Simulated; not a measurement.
# Bilayer SnS₂ as photoemission might map it

Two sheets of SnS₂, cut from the crystal (space group P3̄m1), with relaxed atoms (a = 3.639 Å in the plane). On the left, the states along lines of the zone; on the right, cuts at fixed wave vector, each scaled to its own maximum. Taken from a PBEsol calculation by the program (a plane-wave cutoff of 420 eV and 12 × 12 × 1 k-points). Zero is the highest filled state on the path.

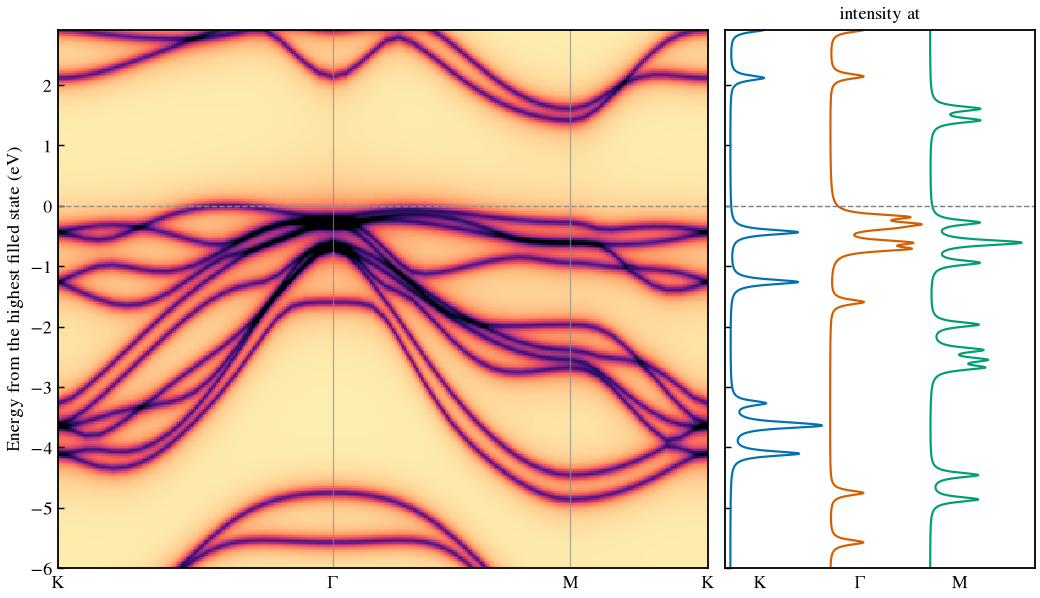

The highest filled state on the path lies between Γ and K, about 40 % of the way from Γ, the lowest empty one at M: an indirect gap of 1.42 eV, with 1.69 eV for the smallest vertical step, at M. Read downwards, the filled peaks at K begin at −0.44, −1.26, −3.27 and −3.64 eV.

For this picture levels are drawn 100 meV wide (full width at half height), and joined by number between the computed points, so a crossing can look like a narrow gap; dark means much weight. No photoemission matrix elements are included. Photoemission itself sees only the part below zero. Gaps from this functional are too small as a rule. Spin–orbit coupling is left out; with Sn it would split and shift some states.

Measured cost: 6.9 s on 4 threads of Arm Neoverse V2, shared host (SCF, states at listed k-points and DOS, PBEsol, SnS2, 6 atoms, k-mesh 12×12×1, cutoff 420 eV).
